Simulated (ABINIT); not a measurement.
# TaS2 (R3m): zone-centre phonons

Which modes does TaS2 (R3m) have at the zone centre?

Calculated with ABINIT 10.8.3; DFT LDA, scalar-relativistic, plane waves, PseudoDojo norm-conserving pseudopotentials.

**1. Set-up**

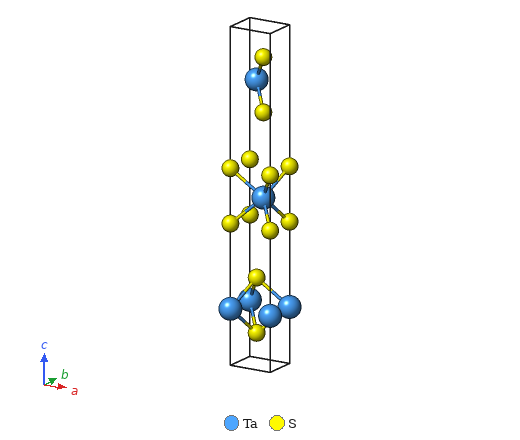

The starting structure, seen slightly off an axis (tantalum blue, sulfur yellow). This picture shows the conventional cell, with its axes. Bonds to atoms that aren't drawn are left out. Some periodic images of atoms are drawn too.

**2. A probe with smearing**

A first run with smearing and empty bands tells whether the crystal has a gap, which decides between fixed occupations and smearing later on.

Input file probe.abi:

```
# ground state
tolvrs 1.0d-08
prtden 1
prtwf 1

# basis, mesh and filling
ecut 25.0
ngkpt 6 6 6
nshiftk 1
shiftk 0.0 0.0 0.0
istwfk *1
occopt 7
tsmear 0.005
nband 20
nstep 100
diemac 9.0
prtebands 0
prtgsr 0
useylm 1

# cell and atoms
acell 12.50108717 12.50108717 12.50108717
rprim 
    0.2522660237 0.1456458567 0.9566342758
    -0.2522660237 0.1456458567 0.9566342758
    0.0 -0.2912917134 0.9566342758
ntypat 2
znucl 73 16
natom 3
typat 1 2 2
xred 
    0.8332510100 0.8332510100 0.8332510100
    0.4181949200 0.4181949200 0.4181949200
    0.5815540700 0.5815540700 0.5815540700
pp_dirpath "./pseudo"
pseudos "Ta.upf, S.upf"
```

The run is started by

```sh
> OMP_NUM_THREADS=1 mpirun -n 16 abinit probe.abi > probe.log
```

Numbers of over 12 decimals in the logs are rounded to 6 here.

probe.abo, the main output file:

```text
[banners, grids, parts of the stress and lines that vanish by symmetry left out]
- input  file    -> probe.abi
- output file    -> probe.abo
- root for input  files -> probei
[...]
Symmetries : space group R3 m (#160); Bravais hR (rhombohedral)
[...]
mpw =        2475          nfft =      216000          nkpt =          32
[...]
== DATASET  1 ==================================================================
[...]
cutoff_energies: {ecut:  25.0, pawecutdg:  -1.0, }
[...]
ETOT  1  -87.323885315511    -8.732E+01 6.134E-02 4.389E+02
 ETOT  2  -87.312032320674     1.185E-02 1.812E-02 2.576E+03
 ETOT  3  -87.401550912693    -8.952E-02 4.922E-03 2.481E+01
 ETOT  4  -87.402271079058    -7.202E-04 1.645E-03 1.054E+00
 ETOT  5  -87.402297322475    -2.624E-05 2.419E-03 6.980E-02
[...]
ETOT  9  -87.402298705573    -1.830E-10 3.743E-04 8.875E-08
 ETOT 10  -87.402298705576    -3.325E-12 4.473E-04 6.176E-09
 At SCF step   10       vres2   =  6.18E-09 < tolvrs=  1.00E-08 =>converged.
[...]
sigma(1 1)=  2.30861854E-04  sigma(3 2)=  0.00000000E+00
  sigma(2 2)=  2.30861854E-04  sigma(3 1)=  0.00000000E+00
  sigma(3 3)=  1.51514566E-04  sigma(2 1)=  0.00000000E+00
[...]
convergence: {deltae: -3.325E-12, res2:  6.176E-09, residm:  4.473E-04, diffor: null, }
etotal    :  -8.74022987E+01
[...]
sigma(1 1)=  2.30861854E-04  sigma(3 2)=  0.00000000E+00
  sigma(2 2)=  2.30861854E-04  sigma(3 1)=  0.00000000E+00
  sigma(3 3)=  1.51514566E-04  sigma(2 1)=  0.00000000E+00
[...]
- sigma(1 1)=  6.79219025E+00  sigma(3 2)=  0.00000000E+00
- sigma(2 2)=  6.79219023E+00  sigma(3 1)=  0.00000000E+00
- sigma(3 3)=  4.45771244E+00  sigma(2 1)=  0.00000000E+00
[...]
fcart     -1.0997960670E-18 -1.7620389445E-19  1.2168938597E-04
           strten      2.3086185432E-04  2.3086185355E-04  1.5151456606E-04
================================================================================

[key lines of the parts left out:]
pressure_GPa:  -6.0140E+00
```

Elapsed: 13 s, on 16 MPI ranks of Arm Neoverse V1, shared host.

Numbers from this step:

| Item | Value |
| --- | --- |
| volume per atom | 20.35 Å³ |
| pressure | -6.014 GPa |
| gap on the k-mesh | 0 eV |

No gap opens on this mesh, so smearing is kept; the printed pressure holds the stress of the finite basis too.

**3. Relaxing the cell and atoms**

The harmonic expansion needs vanishing forces, and a free crystal bears no stress, so cell and atoms are brought to rest. Stress is more sensitive to the basis than forces are: the last 3 Ha under the cutoff are smoothed with ecutsm, and the cutoff is raised above that of the later runs.

Input file relax.abi:

```
# relaxation
ionmov 2
optcell 2
dilatmx 1.08
ntime 40
tolmxf 1.0d-05
tolvrs 1.0d-14
prtwf 0
prtden 0
chksymtnons 0

# basis, mesh and filling
ecut 32.0
ecutsm 3.0
ngkpt 9 9 9
nshiftk 1
shiftk 0.0 0.0 0.0
istwfk *1
occopt 7
tsmear 0.01
nband 20
nstep 100
diemac 1000000.0
prtebands 0
prtgsr 0
useylm 1

# cell and atoms
acell 12.50108717 12.50108717 12.50108717
rprim 
    0.2522660237 0.1456458567 0.9566342758
    -0.2522660237 0.1456458567 0.9566342758
    0.0 -0.2912917134 0.9566342758
ntypat 2
znucl 73 16
natom 3
typat 1 2 2
xred 
    0.8332510100 0.8332510100 0.8332510100
    0.4181949200 0.4181949200 0.4181949200
    0.5815540700 0.5815540700 0.5815540700
pp_dirpath "./pseudo"
pseudos "Ta.upf, S.upf"
```

The run is started by

```sh
> OMP_NUM_THREADS=1 mpirun -n 16 abinit relax.abi > relax.log
```

relax.abo, the main output file:

```text
[banners, grids, parts of the stress and lines that vanish by symmetry left out]
- input  file    -> relax.abi
- output file    -> relax.abo
- root for input  files -> relaxi
[...]
Symmetries : space group R3 m (#160); Bravais hR (rhombohedral)
[...]
mpw =        4511          nfft =      373248          nkpt =          85
[...]
== DATASET  1 ==================================================================
[...]
cutoff_energies: {ecut:  32.0, pawecutdg:  -1.0, }
[...]
ETOT  1  -87.322677666281    -8.732E+01 8.122E-02 7.382E+02
 ETOT  2  -87.341406592310    -1.873E-02 6.051E-02 3.137E+03
 ETOT  3  -87.403424362834    -6.202E-02 9.685E-03 1.437E+01
 ETOT  4  -87.403767402286    -3.430E-04 3.864E-03 4.096E+00
 ETOT  5  -87.403803864119    -3.646E-05 2.435E-03 2.975E-01
[...]
At SCF step   15       vres2   =  6.27E-15 < tolvrs=  1.00E-14 =>converged.
[...]
sigma(1 1)=  2.17936506E-04  sigma(3 2)=  0.00000000E+00
  sigma(2 2)=  2.17936505E-04  sigma(3 1)=  0.00000000E+00
  sigma(3 3)=  1.56240040E-04  sigma(2 1)=  0.00000000E+00
[...]
convergence: {deltae: -2.700E-13, res2:  6.266E-15, residm:  7.415E-05, diffor: null, }
etotal    :  -8.74038076E+01
[...]
ETOT  1  -87.279774525736    -8.728E+01 1.017E+02 9.665E+03
[...]
At SCF step   15       vres2   =  4.61E-16 < tolvrs=  1.00E-14 =>converged.
[...]
sigma(1 1)=  1.38273565E-04  sigma(3 2)=  0.00000000E+00
  sigma(2 2)=  1.38273564E-04  sigma(3 1)=  0.00000000E+00
  sigma(3 3)=  7.15168997E-05  sigma(2 1)=  0.00000000E+00
[...]
convergence: {deltae:  1.279E-13, res2:  4.614E-16, residm:  1.518E-06, diffor: null, }
etotal    :  -8.74050372E+01
[...]
ETOT  1  -87.138914768356    -8.714E+01 3.482E+03 2.066E+04
[...]
At SCF step   16       vres2   =  6.70E-16 < tolvrs=  1.00E-14 =>converged.
[...]
sigma(1 1)=  1.75177621E-05  sigma(3 2)=  0.00000000E+00
  sigma(2 2)=  1.75177613E-05  sigma(3 1)=  0.00000000E+00
  sigma(3 3)= -3.22699826E-05  sigma(2 1)=  0.00000000E+00
[...]
convergence: {deltae:  9.521E-13, res2:  6.699E-16, residm:  1.303E-05, diffor: null, }
etotal    :  -8.74056979E+01
[...]
ETOT  1  -87.404367714652    -8.740E+01 3.003E-01 1.194E+02
[...]
At SCF step   14       vres2   =  5.38E-16 < tolvrs=  1.00E-14 =>converged.
[...]
sigma(1 1)=  8.67975856E-06  sigma(3 2)=  0.00000000E+00
  sigma(2 2)=  8.67975774E-06  sigma(3 1)=  0.00000000E+00
  sigma(3 3)= -2.10873763E-05  sigma(2 1)=  0.00000000E+00
[...]
convergence: {deltae:  1.080E-12, res2:  5.379E-16, residm:  9.473E-09, diffor: null, }
etotal    :  -8.74057865E+01
[...]
ETOT  1  -87.394651164612    -8.739E+01 1.775E+03 9.440E+02
[...]
sigma(1 1)= -1.14287858E-05  sigma(3 2)=  0.00000000E+00
  sigma(2 2)= -1.14287867E-05  sigma(3 1)=  0.00000000E+00
[...]
convergence: {deltae: -2.160E-12, res2:  3.563E-15, residm:  1.684E-03, diffor: null, }
etotal    :  -8.74059678E+01
[...]
ETOT  1  -87.405801806233    -8.741E+01 1.641E-03 1.523E+01
[...]
convergence: {deltae: -2.132E-13, res2:  2.845E-15, residm:  6.252E-07, diffor: null, }
etotal    :  -8.74059948E+01
[...]
ETOT  1  -87.320531266928    -8.732E+01 1.398E+02 6.019E+03
[...]
convergence: {deltae:  1.393E-12, res2:  2.398E-15, residm:  6.602E-07, diffor: null, }
etotal    :  -8.74064623E+01
[...]
ETOT  1  -87.362639124429    -8.736E+01 3.370E+04 2.824E+03
[...]
convergence: {deltae: -5.116E-13, res2:  4.687E-15, residm:  1.349E-05, diffor: null, }
etotal    :  -8.74067385E+01
[...]
ETOT  1  -87.404850124791    -8.740E+01 7.795E-01 1.658E+02
[...]
convergence: {deltae: -4.391E-12, res2:  2.340E-16, residm:  2.684E-07, diffor: null, }
etotal    :  -8.74068450E+01
[...]
ETOT  1  -87.406379285983    -8.741E+01 9.916E-02 3.970E+01
[...]
convergence: {deltae: -2.132E-13, res2:  6.800E-16, residm:  1.269E-05, diffor: null, }
etotal    :  -8.74068804E+01
[...]
ETOT  1  -87.406813736212    -8.741E+01 1.185E+05 4.698E+00
[...]
convergence: {deltae:  8.953E-13, res2:  5.019E-15, residm:  1.801E-05, diffor: null, }
etotal    :  -8.74068809E+01
[...]
ETOT  1  -87.406880274736    -8.741E+01 1.422E-07 5.601E-02
[...]
convergence: {deltae:  8.100E-13, res2:  1.807E-15, residm:  1.163E-11, diffor: null, }
etotal    :  -8.74068811E+01
[...]
ETOT  1  -87.406880359739    -8.741E+01 2.759E-08 4.994E-02
[...]
At SCF step   11       vres2   =  6.15E-15 < tolvrs=  1.00E-14 =>converged.
[...]
sigma(2 2)= -6.77431310E-08  sigma(3 1)=  0.00000000E+00
  sigma(3 3)= -1.49298083E-07  sigma(2 1)=  0.00000000E+00
[...]
convergence: {deltae:  2.146E-12, res2:  6.146E-15, residm:  2.604E-11, diffor: null, }
etotal    :  -8.74068812E+01
[...]
ETOT  1  -87.406881119640    -8.741E+01 1.311E-09 8.253E-03
[...]
ETOT  9  -87.406881232315     1.279E-13 2.710E-12 5.000E-14
 ETOT 10  -87.406881232316    -9.948E-13 4.283E-13 3.868E-15
 At SCF step   10       vres2   =  3.87E-15 < tolvrs=  1.00E-14 =>converged.
[...]
sigma(1 1)= -7.56266463E-09  sigma(3 2)=  0.00000000E+00
  sigma(2 2)= -7.56359293E-09  sigma(3 1)=  0.00000000E+00
  sigma(3 3)= -1.35943778E-08  sigma(2 1)=  0.00000000E+00
[...]
convergence: {deltae: -9.948E-13, res2:  3.868E-15, residm:  4.283E-13, diffor: null, }
etotal    :  -8.74068812E+01
[...]
At Broyd/MD step  14, gradients are converged :
[...]
sigma(1 1)= -7.56266463E-09  sigma(3 2)=  0.00000000E+00
  sigma(2 2)= -7.56359293E-09  sigma(3 1)=  0.00000000E+00
  sigma(3 3)= -1.35943778E-08  sigma(2 1)=  0.00000000E+00
[...]
- sigma(1 1)= -2.22501275E-04  sigma(3 2)=  0.00000000E+00
- sigma(2 2)= -2.22528587E-04  sigma(3 1)=  0.00000000E+00
- sigma(3 3)= -3.99960404E-04  sigma(2 1)=  0.00000000E+00
[...]
fcart      8.1493868703E-23 -3.0808593869E-22 -6.2234078050E-07
           strten     -7.5626646317E-09 -7.5635929308E-09 -1.3594377824E-08
================================================================================

[key lines of the parts left out:]
pressure_GPa:   2.8166E-04
Total energy (etotal) [Ha]= -8.74068812323158E+01
```

The job ended after 17 min (16 MPI ranks).

Step by step:

```tsv
step	energy less that of the first step (eV)	largest force (eV/Å)	volume (Å³)
1	0.0000	0.3549	61.05
2	-0.0335	0.0457	59.97
3	-0.0514	0.3282	58.49
4	-0.0538	0.2876	58.34
5	-0.0588	0.0825	57.88
6	-0.0595	0.0640	57.80
7	-0.0722	0.1443	55.96
8	-0.0798	0.2020	54.42
9	-0.0827	0.1276	54.51
10	-0.0836	0.0263	54.59
11	-0.0836	0.0185	54.54
12	-0.0836	0.0095	54.54
13	-0.0836	0.0003	54.55
14	-0.0836	0.0000	54.55
```

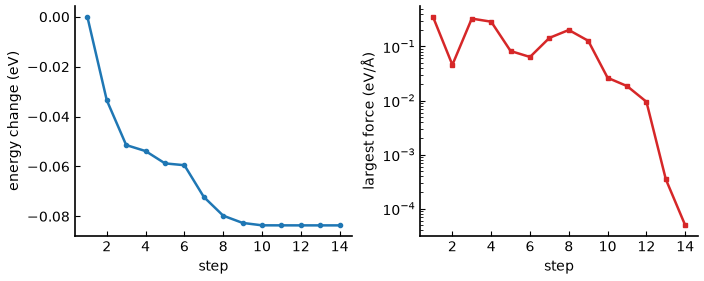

Energy and largest force along the relaxation.

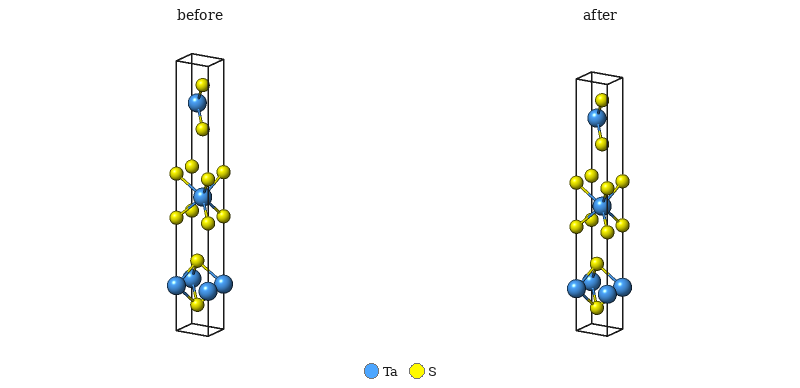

The structure before and after the relaxation, drawn at the same scale. Bonds to atoms that aren't drawn are left out.

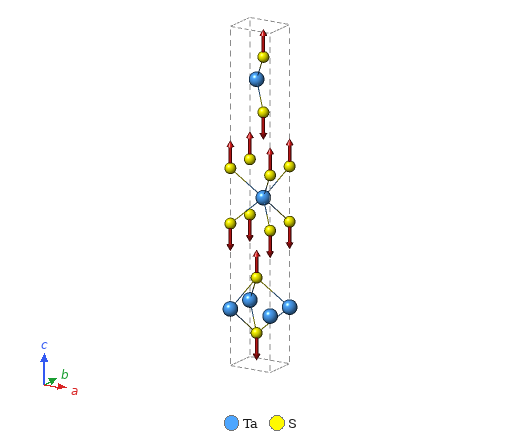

Displacements in the relaxation, exaggerated, measured against the changing cell; the longest in the cell stands for 0.10 Å. Bonds to atoms that aren't drawn are left out. Some periodic images of atoms are drawn too.

```tsv
conventional cell, symmetrised	before	after	change
a (Å)	3.338	3.267	-2.1 %
b (Å)	3.338	3.267	-2.1 %
c (Å)	18.985	17.708	-6.7 %
volume (Å³/atom)	20.35	18.18	-10.7 %
```

The atoms that moved most (Å, as changes of fractional coordinates times the final cell):

```tsv
atom	dx	dy	dz	length
S2	0.000	0.000	-0.104	0.104
S3	0.000	0.000	0.102	0.102
```

The relaxed structure:

```xyz
3
Lattice="1.6333 0.9430 5.9028 -1.6333 0.9430 5.9028 0.0000 -1.8860 5.9028" Properties=species:S:1:pos:R:3 pbc="T T T"
Ta    0.0000    0.0000   14.7576
S     0.0000    0.0000    7.3013
S     0.0000    0.0000   10.4005
```

Numbers from this step:

```yaml
volume_per_atom: 18.18 Å³
pressure: 2.82e-4 GPa
```

The volume changes by -10.7 % in this run and stands -10.7 % from the first cell.

**4. Self-consistent run for the response**

The response is built on these wavefunctions, so the potential is converged far more tightly than an energy would need. Smearing stays on, as the first look found no gap above 0.3 eV.

Input file gs.abi:

```
# ground state
tolvrs 1.0d-16
prtden 1
prtwf 1

# basis, mesh and filling
ecut 25.0
ngkpt 9 9 9
nshiftk 1
shiftk 0.0 0.0 0.0
istwfk *1
occopt 7
tsmear 0.01
nband 20
nstep 100
diemac 1000000.0
prtebands 0
prtgsr 0
useylm 1

# cell and atoms
acell 11.71015878 11.71015878 11.71015878
rprim 
    0.2635758315 0.1521755774 0.9525599061
    -0.2635758315 0.1521755774 0.9525599061
    0.0 -0.3043511545 0.9525599061
ntypat 2
znucl 73 16
natom 3
typat 1 2 2
xred 
    0.8333701198 0.8333701198 0.8333701198
    0.4123063421 0.4123063421 0.4123063421
    0.5873235381 0.5873235381 0.5873235381
pp_dirpath "./pseudo"
pseudos "Ta.upf, S.upf"
```

The run is started by

```sh
> OMP_NUM_THREADS=1 mpirun -n 16 abinit gs.abi > gs.log
```

gs.abo, the main output file:

```text
[banners, grids, parts of the stress and lines that vanish by symmetry left out]
- input  file    -> gs.abi
- output file    -> gs.abo
- root for input  files -> gsi
[...]
Symmetries : space group R3 m (#160); Bravais hR (rhombohedral)
[...]
mpw =        2211          nfft =      157464          nkpt =          85
[...]
== DATASET  1 ==================================================================
[...]
cutoff_energies: {ecut:  25.0, pawecutdg:  -1.0, }
[...]
ETOT  1  -87.338227589926    -8.734E+01 8.695E-02 2.704E+02
 ETOT  2  -87.367144530722    -2.892E-02 1.589E-02 8.699E+02
 ETOT  3  -87.405900514125    -3.876E-02 4.925E-03 1.807E+01
 ETOT  4  -87.406657074483    -7.566E-04 3.428E-03 1.358E+00
 ETOT  5  -87.406688572884    -3.150E-05 1.742E-03 3.377E-02
[...]
ETOT 15  -87.406689442851     3.695E-13 9.894E-06 1.510E-15
 ETOT 16  -87.406689442851    -1.990E-13 1.711E-06 3.851E-17
 At SCF step   16       vres2   =  3.85E-17 < tolvrs=  1.00E-16 =>converged.
[...]
sigma(1 1)=  6.72752168E-06  sigma(3 2)= -7.55005435E-13
  sigma(2 2)=  6.72751869E-06  sigma(3 1)=  0.00000000E+00
  sigma(3 3)=  6.87655791E-06  sigma(2 1)=  0.00000000E+00
[...]
convergence: {deltae: -1.990E-13, res2:  3.851E-17, residm:  1.711E-06, diffor: null, }
etotal    :  -8.74066894E+01
[...]
sigma(1 1)=  6.72752168E-06  sigma(3 2)= -7.55005435E-13
  sigma(2 2)=  6.72751869E-06  sigma(3 1)=  0.00000000E+00
  sigma(3 3)=  6.87655791E-06  sigma(2 1)=  0.00000000E+00
[...]
- sigma(1 1)=  1.97930521E-01  sigma(3 2)= -2.22130268E-08
- sigma(2 2)=  1.97930434E-01  sigma(3 1)=  0.00000000E+00
- sigma(3 3)=  2.02315319E-01  sigma(2 1)=  0.00000000E+00
[...]
fcart     -3.4244327497E-22  1.1752749151E-21  8.4918003079E-08
           strten      6.7275216813E-06  6.7275186948E-06  6.8765579073E-06
================================================================================

[key lines of the parts left out:]
pressure_GPa:  -1.9939E-01
```

Elapsed: 37 s, on 16 MPI ranks; 9.7 min of CPU time.

Numbers from this step:

```
pressure : -0.1994 GPa
```

The cell stands at -0.20 GPa: the relaxation ran with a smoothed and higher cutoff, and the difference is a stress of the finite basis.

(Continued in part 2 of 3.)

[Host names and launcher messages were left out of these logs when they were recorded.]

[Logs are printed without paths, hosts, clocks, repeated set-up lines and the standing remarks that a program may print on its own settings, such as how far it seeks lower states.]

[Hosts, paths, dates, database ids (printed as entryN), source tags and the programs' standing remarks are cut or masked in the printed files.]
